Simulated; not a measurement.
# Vibrational spectrum of crystalline BaRh₂As₂

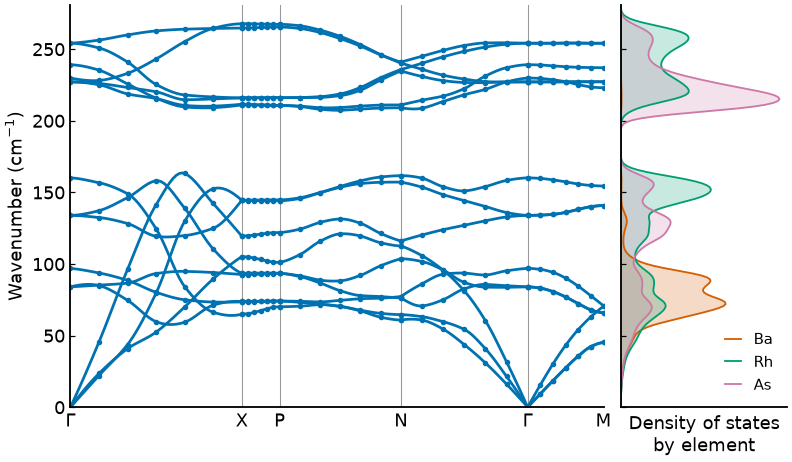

BaRh₂As₂ in the tetragonal space group I4/mmm; a = 4.015 Å and c = 12.801 Å. The phonons were computed with PBEsol from force constants that density-functional perturbation theory gave on 4 × 4 × 4 wavevectors, at the computed lattice constants. The density of states beside it is slightly smoothed. Dots mark the points of the path between which the lines are smooth curves.

A gap from 163 to 207 cm⁻¹ parts the lower 9 branches from the upper 6. Half of the modes lie below 146 cm⁻¹. At 300 K the thermal energy kT corresponds to 209 cm⁻¹; the harmonic heat capacity then reaches 95 % of the classical 3R per mole of atoms.

Cost of the run (DFPT phonons and electron-phonon coupling, PBEsol, BaAs2Rh2, 5 atoms, k-mesh 12×12×12, cutoff 420 eV, q-mesh 4×4×4, dense mesh 20×20×20): 5.4 min of wall time on 1 × NVIDIA GB200 with 16 threads of Arm Neoverse V2, shared host.
